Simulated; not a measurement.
**Formation energy and levels of the interstitial N_i (void) in SiC (P6_3mc)**

Aim: at which Fermi levels does N_i (void) in SiC (P6_3mc) change its charge? The model is a cell of 108 host atoms with 1 N put in.

Calculated with an electronic-structure code; place-levels on r2SCAN runs: charge-transition levels and formation energies with image-charge correction and potential alignment at the atomic sites; PAW set soft_1.

Experimental background.

“Charge spill-out and work function of few-layer graphene on SiC(0001)” (2018, arxiv:1806.04908) quotes from earlier work for SiC, 6H (bulk crystal, literature): band gap (indirect gap, experimental literature value) 3.03 eV [Literature value cited in passing in the theory part; temperature and measurement method …].

Report form: the programs' logs are mostly left out.

## 1. Starting point

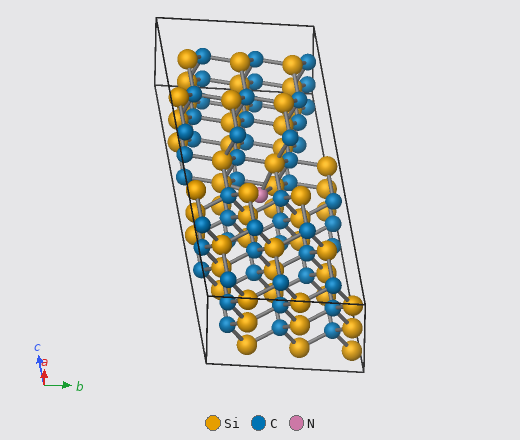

The starting structure, seen from a free direction (silicon orange, carbon blue, nitrogen pink).

The cell holds 109 atoms: 54 Si, 54 C and 1 N. Cell: a = 9.236 Å, b = 9.236 Å, c = 15.108 Å, α = 90.0°, β = 90.0°, γ = 120.0°. It derives from SiC (space group P6_3mc). Nearest the centre at fractional (0.111, 0.222, 0.437): N109 at 0.00 Å, Si5 at 2.01 Å, Si53 at 2.01 Å, Si17 at 2.01 Å, C8 at 2.01 Å, C56 at 2.01 Å, C20 at 2.01 Å, Si74 at 2.37 Å.

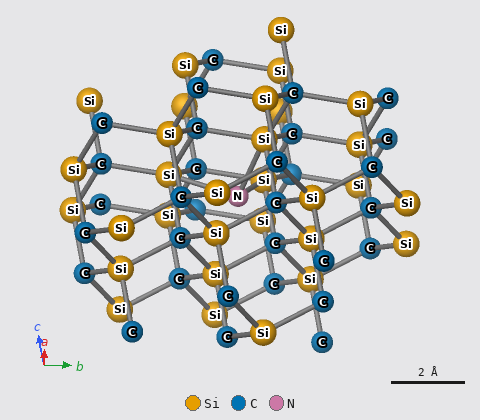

The atoms within 5 Å of the centre.

The host's dielectric constants go in as inputs: (7.09, 7.09, 7.35) for the electrons alone, (10.43, 10.43, 10.95) with the ions, computed on the host (DFPT, PBEsol, on the r2SCAN cell), and a cell off the functional's own equilibrium shifts the ionic part.

The cell's shortest repeat is 9.2 Å.

## 2. Charge states

A transition level is the Fermi level at which two charge states cost the same, so each charge needs its own total energy, at its own relaxed structure.

Each atom starts 0.05 Å or so off its site in a random direction: a symmetric start keeps its symmetry, and would miss off-centre moves and Jahn–Teller distortions. Forces are taken at one point at (¼, ¼, ¼). The cell holds 1 electron more than the neutral one, with a uniform background that keeps it neutral on the whole.

The sampling was tested on the host first: at the k-points planned (1x1x1 shifted 0.25 0.25 0.25) its energy lies -0.041 eV an atom from the dense-mesh value, a large miss, so this sampling is coarse for the host.

One of the inputs; charge, spin and start change from state to state.

Contents of qm1.relax/input.yaml:

```yaml
crystal:
  lattice:
    - [9.23599493, 0.0, 0.0]
    - [-4.61799746, 7.99860624, 0.0]
    - [0.0, 0.0, 15.1078644]
  atoms:
    - { symbol: Si, position: [0.11111111, 0.22222222, 0.8329854] }
    - { symbol: Si, position: [0.22222222, 0.11111111, 0.3329854] }
    - { symbol: Si, position: [0.22222222, 0.11111111, 0.66650102] }
    - { symbol: Si, position: [0.11111111, 0.22222222, 0.16650102] }
    - { symbol: Si, position: [0.0, 0.0, 0.49972248] }
    - { symbol: Si, position: [0.0, 0.0, 0.99972248] }
    - { symbol: C, position: [0.0, 0.0, 0.87436694] }
    - { symbol: C, position: [0.0, 0.0, 0.37436694] }
    - { symbol: C, position: [0.11111111, 0.22222222, 0.70799668] }
    - { symbol: C, position: [0.22222222, 0.11111111, 0.20799668] }
    - { symbol: C, position: [0.22222222, 0.11111111, 0.54152848] }
    - { symbol: C, position: [0.11111111, 0.22222222, 0.04152848] }
    - { symbol: Si, position: [0.11111111, 0.55555556, 0.8329854] }
    - { symbol: Si, position: [0.22222222, 0.44444444, 0.3329854] }
    - { symbol: Si, position: [0.22222222, 0.44444444, 0.66650102] }
    - { symbol: Si, position: [0.11111111, 0.55555556, 0.16650102] }
    - { symbol: Si, position: [0.0, 0.33333333, 0.49972248] }
    - { symbol: Si, position: [0.0, 0.33333333, 0.99972248] }
    - { symbol: C, position: [0.0, 0.33333333, 0.87436694] }
    - { symbol: C, position: [0.0, 0.33333333, 0.37436694] }
    - { symbol: C, position: [0.11111111, 0.55555556, 0.70799668] }
    - { symbol: C, position: [0.22222222, 0.44444444, 0.20799668] }
    - { symbol: C, position: [0.22222222, 0.44444444, 0.54152848] }
    - { symbol: C, position: [0.11111111, 0.55555556, 0.04152848] }
    - { symbol: Si, position: [0.11111111, 0.88888889, 0.8329854] }
    - { symbol: Si, position: [0.22222222, 0.77777778, 0.3329854] }
    - { symbol: Si, position: [0.22222222, 0.77777778, 0.66650102] }
    - { symbol: Si, position: [0.11111111, 0.88888889, 0.16650102] }
    - { symbol: Si, position: [0.0, 0.66666667, 0.49972248] }
    - { symbol: Si, position: [0.0, 0.66666667, 0.99972248] }
    - { symbol: C, position: [0.0, 0.66666667, 0.87436694] }
    - { symbol: C, position: [0.0, 0.66666667, 0.37436694] }
    - { symbol: C, position: [0.11111111, 0.88888889, 0.70799668] }
    - { symbol: C, position: [0.22222222, 0.77777778, 0.20799668] }
    - { symbol: C, position: [0.22222222, 0.77777778, 0.54152848] }
    - { symbol: C, position: [0.11111111, 0.88888889, 0.04152848] }
    - { symbol: Si, position: [0.44444444, 0.22222222, 0.8329854] }
    - { symbol: Si, position: [0.55555556, 0.11111111, 0.3329854] }
    - { symbol: Si, position: [0.55555556, 0.11111111, 0.66650102] }
    - { symbol: Si, position: [0.44444444, 0.22222222, 0.16650102] }
    - { symbol: Si, position: [0.33333333, 0.0, 0.49972248] }
    - { symbol: Si, position: [0.33333333, 0.0, 0.99972248] }
    - { symbol: C, position: [0.33333333, 0.0, 0.87436694] }
    - { symbol: C, position: [0.33333333, 0.0, 0.37436694] }
    - { symbol: C, position: [0.44444444, 0.22222222, 0.70799668] }
    - { symbol: C, position: [0.55555556, 0.11111111, 0.20799668] }
    - { symbol: C, position: [0.55555556, 0.11111111, 0.54152848] }
    - { symbol: C, position: [0.44444444, 0.22222222, 0.04152848] }
    - { symbol: Si, position: [0.44444444, 0.55555556, 0.8329854] }
    - { symbol: Si, position: [0.55555556, 0.44444444, 0.3329854] }
    - { symbol: Si, position: [0.55555556, 0.44444444, 0.66650102] }
    - { symbol: Si, position: [0.44444444, 0.55555556, 0.16650102] }
    - { symbol: Si, position: [0.33333333, 0.33333333, 0.49972248] }
    - { symbol: Si, position: [0.33333333, 0.33333333, 0.99972248] }
    - { symbol: C, position: [0.33333333, 0.33333333, 0.87436694] }
    - { symbol: C, position: [0.33333333, 0.33333333, 0.37436694] }
    - { symbol: C, position: [0.44444444, 0.55555556, 0.70799668] }
    - { symbol: C, position: [0.55555556, 0.44444444, 0.20799668] }
    - { symbol: C, position: [0.55555556, 0.44444444, 0.54152848] }
    - { symbol: C, position: [0.44444444, 0.55555556, 0.04152848] }
[... 34 lines left out ...]
    - { symbol: C, position: [0.88888889, 0.44444444, 0.54152848] }
    - { symbol: C, position: [0.77777778, 0.55555556, 0.04152848] }
    - { symbol: Si, position: [0.77777778, 0.88888889, 0.8329854] }
    - { symbol: Si, position: [0.88888889, 0.77777778, 0.3329854] }
    - { symbol: Si, position: [0.88888889, 0.77777778, 0.66650102] }
    - { symbol: Si, position: [0.77777778, 0.88888889, 0.16650102] }
    - { symbol: Si, position: [0.66666667, 0.66666667, 0.49972248] }
    - { symbol: Si, position: [0.66666667, 0.66666667, 0.99972248] }
    - { symbol: C, position: [0.66666667, 0.66666667, 0.87436694] }
    - { symbol: C, position: [0.66666667, 0.66666667, 0.37436694] }
    - { symbol: C, position: [0.77777778, 0.88888889, 0.70799668] }
    - { symbol: C, position: [0.88888889, 0.77777778, 0.20799668] }
    - { symbol: C, position: [0.88888889, 0.77777778, 0.54152848] }
    - { symbol: C, position: [0.77777778, 0.88888889, 0.04152848] }
    - { symbol: "N", position: [0.111111, 0.222222, 0.437048] }
  host:
    repeats: [3, 3, 1]
    atoms:
      - { symbol: Si, position: [0.33333333, 0.66666667, 0.8329854] }
      - { symbol: Si, position: [0.66666667, 0.33333333, 0.3329854] }
      # ... 10 more atoms of the perfect host
total_charge: -1
basis:
  ecutwfc: 500
  xc_grid: 2
hamiltonian:
  xc: r2scan
  pseudopotentials: { kind: paw, paw: { folder: soft_1 } }
kpoints:
  mp_grid: { grid: [1, 1, 1], shift: [0.25, 0.25, 0.25] }
scf:
  occupations: { method: fixed }
  max_iter: 60
output:
  forces: true
  charged_corrections:
    epsilon: [7.09, 7.09, 7.35]
    static_epsilon: [10.43, 10.43, 10.95]
    defect_position: [0.111111, 0.222222, 0.437048]
relax:
  f_tol: 0.02
  max_steps: 80
  random_displacement: { amplitude: 0.05, seed: 1922 }
checkpoint:
  write: "../qm1.relax.run"
  compress: false
  write_wavefunctions: true
  write_every: 100000
```

Started as:

```console
$ dft run input.yaml --threads 4 --pin off --max-ram 15073MiB --backend cpu --events-out ev --progress --plain --runs-dir out
```

The relaxed structure is kept and the sampling changed to a 2×2×2 shifted mesh.

The run of this state that the levels use, under r2SCAN:

Contents of qm1.point/input.yaml:

```yaml
crystal:
  checkpoint: "../qm1.relax.run"
  host: checkpoint
total_charge: -1
basis:
  ecutwfc: 500
  xc_grid: 2
hamiltonian:
  xc: r2scan
  pseudopotentials: { kind: paw, paw: { folder: soft_1 } }
kpoints:
  mp_grid: { grid: [2, 2, 2], shift: [0.5, 0.5, 0.5] }
scf:
  occupations: { method: fermi_dirac, width: 0.01 }
  max_iter: 60
output:
  forces: true
  eigenvalues: true
  charged_corrections:
    epsilon: [7.09, 7.09, 7.35]
    static_epsilon: [10.43, 10.43, 10.95]
    defect_position: [0.111111, 0.222222, 0.437048]
  eigenstates: { localisation: true }
  populations: true
  band_densities: [{ bands: [v1, v1] }, { bands: [c1, c1] }]
  write_density: true
  write_potential: true
  volumetric_format: npy
checkpoint:
  read: "../qm1.relax.run"
  write: "../qm1.point.run"
  compress: false
  write_wavefunctions: false
  write_every: 100000
```

Relaxations under r2SCAN at one point at (¼, ¼, ¼); times on 4 threads of Arm Neoverse V1, shared host:

```
charge  moment (μB)  occupations    outcome  steps  largest displacement against the far atoms (Å)     time
    −1            0        fixed  converged     19                                            1.60  9.8 min
     0            1        fixed  converged     17                                            1.56   24 min
    +1            0        fixed  converged     19                                            1.56  9.8 min
```

Single points under r2SCAN at a 2×2×2 shifted mesh; times on 4 threads of Arm Neoverse V1, shared host:

```
charge  moment (μB)  occupations    outcome     time
    −1            0  fermi-dirac  converged  3.9 min
     0            1  fermi-dirac  converged  7.7 min
    +1            0  fermi-dirac  converged  3.8 min
```

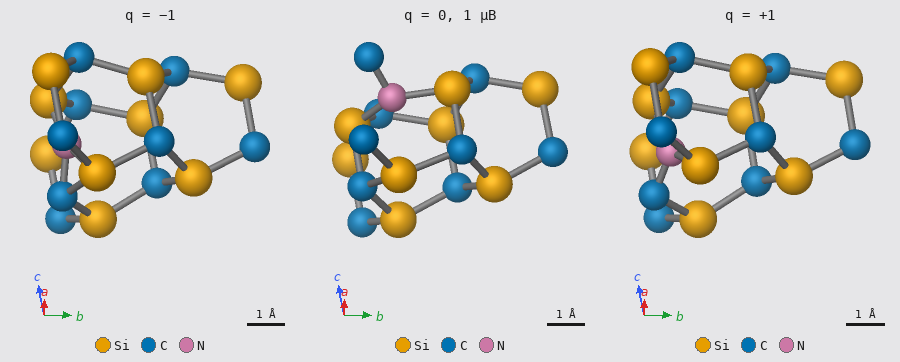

The structures near the centre after relaxation with r2SCAN, by charge.

Distances (Å) from N109 to the nearest atoms after relaxation with r2SCAN:

```
charge  moment (μB)      1.       2.       3.       4.       5.       6.
    −1            0  C 1.43  Si 1.61  Si 1.77   C 2.39  Si 2.64  Si 2.68
     0            1  C 1.39  Si 1.71  Si 1.71  Si 2.51  Si 2.51   C 2.62
    +1            0  C 1.32  Si 1.72  Si 1.77  Si 2.57   C 2.57   C 2.67
```

## 3. Placing the levels, r2SCAN

A charged cell interacts with its images and the background, and its potential has another zero than the host's. place-levels removes the first by a point-charge model, screened by the static dielectric constant since the ions have relaxed around the charge, and the second by comparing potentials at atoms far from the defect.

The host is a run of the defect-free crystal in the same cutoffs, grids and k-points, so that basis and sampling errors cancel in part in the differences. The host is run in a cell of 12 atoms on a matching mesh. Its band edges are searched through the zone by a band path, so the gap is smaller than, or equal to, that on the mesh. Chemical potentials are energies per atom of N (N2 molecule), run with the same functional and cutoff.

Contents of levels.point.yaml:

```yaml
host:
  run: host.point.run
states: [qm1.point.run, q0_M1.point.run, qp1.point.run]
geometry_from:
  qm1.point.run: qm1.relax.run
  q0_M1.point.run: q0_M1.relax.run
  qp1.point.run: qp1.relax.run
  host.point.run: host.relax.run
chemical_potentials:
  "N":
    energy: -384.814403
    dataset: "<sha256 of the dataset>"
epsilon: [7.09, 7.09, 7.35]
static_epsilon: [10.43, 10.43, 10.95]
vertical:
  - { from: qm1.point.run, to: qm1.point_neutral.run }
  - { from: qp1.point.run, to: qp1.point_neutral.run }
```

Started as:

```console
$ dft place-levels levels.point.yaml -- --threads 4 --pin off --max-ram 15073MiB
```

Wall time 0.48 s (4 threads of Arm Neoverse V1, shared host).

Levels between the charges placed, in eV above the valence top:

```
        gap (eV)  (+1/0)  (0/−1)
r2SCAN      2.37    0.96    1.40
```

Corrections by state:

```
charge  moment (μB)  image terms and alignment (eV)  band filling (eV)                                  ε used  over the lowest of its charge, as the program ranks them, band filling apart (eV)
    +1          0.0                           0.220                  -  principal values (10.43, 10.43, 10.95)                                                                              0.000
     0          1.0                           0.000                  -                                       -                                                                              0.000
    −1          0.0                           0.097                  -  principal values (10.43, 10.43, 10.95)                                                                              0.000
```

The charged structures listed were also run neutral, and place-levels reads from each pair, by the potential or the spins, how wide the charge is by which they differ; that can be the carrier of either run.

```
charge  rms radius (Å)  spread where it is widest against the cell (Å)  wide from (Å)  reading
    +1             1.6                                            1.22           1.39   narrow
    −1             2.0                                            1.42           1.39     wide
```

The neutral runs of these pairs need not share the spin of the lowest neutral state, and very wide values only mean spread over the cell.

From the program's caveats on the states, each cut to its opening words:

- charge +1: the host's ions (past the first shell or, of a walk that freed a part, those that it held) aren't shown at rest: they stand up to 0.263 Å off their sites, 2.86 [...]
- charge 0 (1 μB): its sublattices stand up to 0.0273 Å off the host's, which by the two runs' forces adds about +0.01 eV to its energy against the host's, and moves the band [...]
- charge 0 (1 μB): flagged: stability check not made
- charge −1: it parts from the run at its places by a charge that spreads by about 1.4 Å along one vector (1.4 Å or more is wide), by its potential at epsilon [7.09, 7.09, [...]
- charge −1: the far atoms show a dipole or second moment of the defect's charge, for which the correction takes or leaves out 0.104 eV: further moments aren't read, and [...]

The host's formation energy from the elements is -0.356 eV per atom; it sets how far the chemical potentials can move.

Limit set by the element alone; other compounds of these elements are not counted. Chemical potentials from the elements' reference states: C 0.00 eV, Si -0.71 eV, N 0.00 eV. Formation energies (C-rich), with the Fermi level at the valence top and at the conduction bottom (gap 2.37 eV):

```
charge  at valence top (eV)  at conduction bottom (eV)  correction included (eV)
    +1                 3.51                       5.88                      0.22
     0                 4.47                       4.47                      0.00
    −1                 5.87                       3.50                      0.10
```

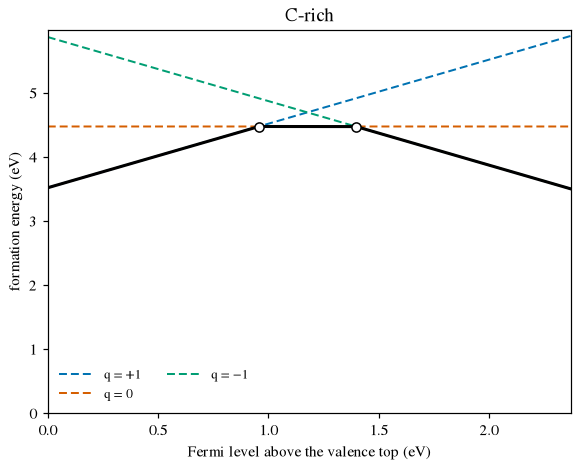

Formation energy against Fermi level; the thick line follows the lowest charge state and circles mark the transition levels.

Limit set by the element alone; other compounds of these elements are not counted. Chemical potentials from the elements' reference states: Si 0.00 eV, C -0.71 eV, N 0.00 eV. Formation energies (Si-rich), with the Fermi level at the valence top and at the conduction bottom (gap 2.37 eV):

```
charge  at valence top (eV)  at conduction bottom (eV)  correction included (eV)
    +1                 3.51                       5.88                      0.22
     0                 4.47                       4.47                      0.00
    −1                 5.87                       3.50                      0.10
```

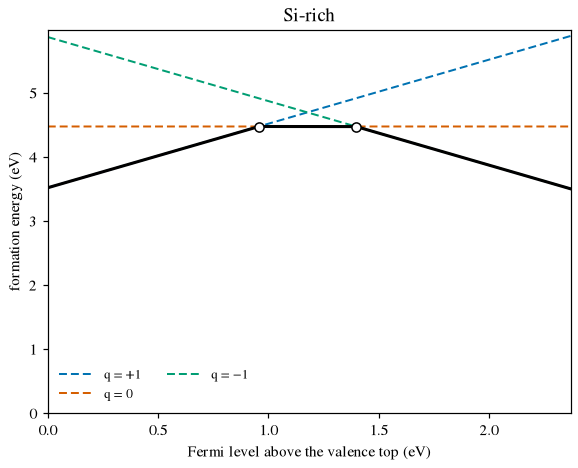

Formation energy against Fermi level; the thick line follows the lowest charge state and circles mark the transition levels.

Charge transition levels, in eV, zero at the valence-band top of the host:

```
            conduction bottom  valence top
N_i (void)               2.37         0.00
```

```
             level  energy (eV)
N_i (void)  (+1/0)         0.96
N_i (void)  (0/−1)         1.40
```

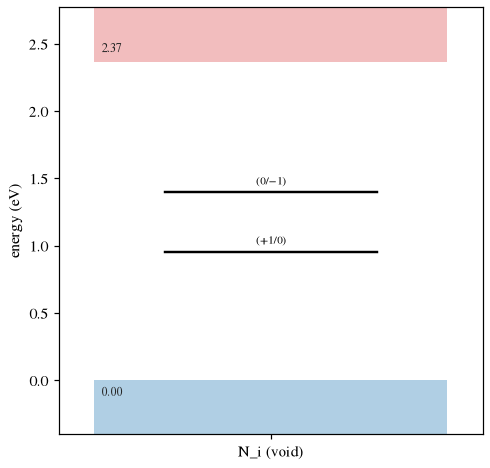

Charge transition levels. Shaded: valence and conduction bands.

## 4. The same at the relaxations' own k-points

The relaxations' own energies give the levels at their sampling, for comparison.

Contents of levels.relax_mesh.yaml:

```yaml
host:
  run: host.relax.run
states: [qm1.relax.run, q0_M1.relax.run, qp1.relax.run]
chemical_potentials:
  "N":
    energy: -384.814403
    dataset: "<sha256 of the dataset>"
```

Started as:

```console
$ dft place-levels levels.relax_mesh.yaml -- --threads 4 --pin off --max-ram 15073MiB
```

The job ended after 0.16 s (4 threads).

Levels between neighbouring charges, in eV above the valence top:

```
                        gap (eV)  (+1/0)  (0/−1)
one point at (¼, ¼, ¼)      2.38    0.99    1.52
  a 2×2×2 shifted mesh      2.37    0.96    1.40
```

Going from one point at (¼, ¼, ¼) to a 2×2×2 shifted mesh moves the levels that carry no band-filling term by up to 0.12 eV and formation energies against the elements by up to 0.25 eV.

## 5. What came out

```
gap of the host                                                          : 2.37 eV (r2SCAN)
level (plus 1/0)                                                         : 0.96 eV above the valence top
level (0/minus 1)                                                        : 1.40 eV above the valence top
lowest of the charges placed, just above the valence top (0.02 eV)       : +1
lowest of the charges placed, just below the conduction bottom (0.02 eV) : −1
lowest formation energy at mid-gap of the charges run, C-rich            : 4.47 eV
lowest formation energy at mid-gap of the charges run, Si-rich           : 4.47 eV
```

Of the charges placed (−1, 0 and +1), the lowest changes at 0.96 eV (+1/0) and 1.40 eV (0/−1) above the valence top, in a gap of 2.37 eV. Charges above +1 and below −1 were not placed, so these runs say nothing of levels that involve them. States placed: +1 at 0 μB; 0 at 1 μB; −1 at 0 μB. Other spin states or structures, where not listed, weren't placed. At charge −1, 0 and +1 the atom put in ends up to 1.6 Å from its starting place, so the name tells the start alone and the levels can join different sites. N is taken at its element; compounds, which aren't counted here, bound the chemical potentials and would shift these formation energies. Going from one point at (¼, ¼, ¼) to a 2×2×2 shifted mesh moves the levels that carry no band-filling term by up to 0.12 eV and formation energies against the elements by up to 0.25 eV. Keep in mind: r2SCAN makes the gap too small and tends to spread out bound carriers; where a gas molecule sets a chemical potential or the host's formation energy, its binding is uncorrected; force components of up to 0.36 eV/Å remain in a run at the final settings.

Comparison with the measured values:

| quantity | measured | r2SCAN |
| --- | --- | --- |
| band gap (least gap of the host) (eV) | 3.03 | 2.37 (-0.66 eV) |

Measured values from arxiv:1806.04908 (2018).

Verdict: The band gap is off by -0.66 eV: a clear miss. Local and semilocal functionals usually give gaps below the measured ones. Zero-point and thermal motion shift the measured gap.

[Logs are printed without paths, hosts, clocks, repeated set-up lines and the standing remarks that a program may print on its own settings, such as how far it seeks lower states.]

[Hosts, paths, dates, database ids (printed as entryN), source tags and the programs' standing remarks are cut or masked in the printed files.]

[Where a table of states has a column of steps, it counts the stored structures, which are thinned; the runs took as many ionic steps or more.]

[A defect's name tells the site on which it was built; relaxed atoms can leave that site.]

[For some hosts the program warned that the k-mesh of the response run may be too coarse for force constants and the static dielectric constant; such warnings are not shown here.]
